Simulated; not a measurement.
# NiPt: which moments are parallel?

NiPt in the trigonal space group R3̄m. Collinear spins, r²SCAN. Arrows show the moments; their direction in space is only a way to draw them. Other atoms are drawn small. Thin lines mark a cell that repeats in the calculation.

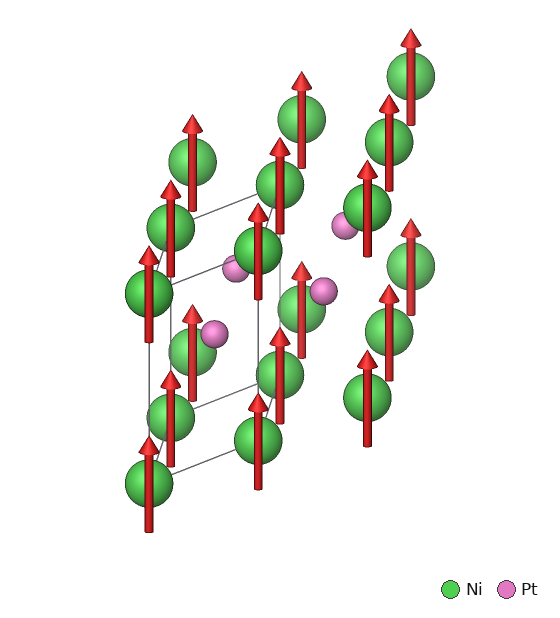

The Ni atoms carry 0.99 μB each, as the program attributes them to the atoms. Weaker moments, up to 0.23 μB on Pt, have no arrow. The cell that ran holds one such atom, so the moments of all Ni atoms are parallel by construction. Whether this order is the lowest in energy takes runs of other orders to tell.

Measured cost: 2.1 min on 2 threads of Arm Neoverse V1, shared host (SCF, r2SCAN, spin-polarised, NiPt, 2 atoms, k-mesh 20×20×20, cutoff 500 eV).
